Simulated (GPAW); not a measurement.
Mg2Si (Fm-3m), treated twice.

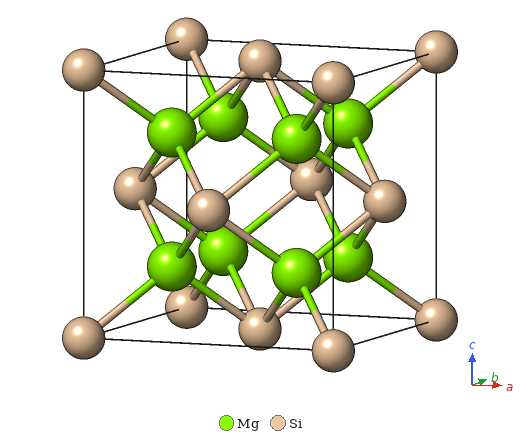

The structure (magnesium green, silicon light orange). Some periodic images of atoms are drawn too.

```xyz
3
Lattice="0.0000 3.1750 3.1750 3.1750 0.0000 3.1750 3.1750 3.1750 0.0000" Properties=species:S:1:pos:R:3 pbc="T T T"
Mg    1.5875    1.5875    1.5875
Mg    4.7625    4.7625    4.7625
Si    0.0000    0.0000    0.0000
```

The cell and positions come from the Crystallography Open Database and are kept as given unless a step says otherwise.

The first (GPAW, G0W0 on PBE, PAW, 4×4×4 mesh, 351 bands, screening to 180 eV, Godby-Needs plasmon pole) moved the gap on the mesh from 0.20 eV to 0.61 eV.

**Question.** What gap does the second give (GPAW, one-shot HSE06 on PBE, PAW, 4×4×4 mesh, static)?

0.67 eV, that is +0.05 eV from the first. A hybrid holds a fixed share of exchange, and no screening is computed.

The 4×4×4 mesh is coarse for this cell, which bears on the long-range parts of exchange and screening.

Wall times in the study that this comes from, which may hold more runs than are used here (GPAW, Mg2Si, 3 atoms, cutoff 450 eV), all on 8 MPI ranks of Intel Xeon Platinum 8259CL at 2.50GHz (Skylake/Cascade Lake), shared host:

| run | level | k-mesh | bands | screening cutoff | frequencies | wall time |
| --- | --- | --- | --- | --- | --- | --- |
| SCF | PBE | 6×6×6 | – | – | – | 7 s |
| states at fixed density | PBE | 4×4×4 | 765 | – | – | 9.2 s |
| G0W0 | PBE | 4×4×4 | 351 | 180 eV | plasmon pole | 3.3 min |
| hybrid levels | HSE06 on PBE | 4×4×4 | – | – | – | 5.5 s |

Each time is that of one step. Some steps read the files of earlier runs, which need not all be listed here.

[Paths, hosts, dates, memory and timing lines, banners, echoed tables and standing remarks are left out of the program output.]

[Logs are printed without paths, hosts, clocks, repeated set-up lines and the standing remarks that a program may print on its own settings, such as how far it seeks lower states.]

[Runs of the session that timed out or met a known fault of the program may be left out.]

[Hosts, paths, dates, database ids (printed as entryN), source tags and the programs' standing remarks are cut or masked in the printed files.]
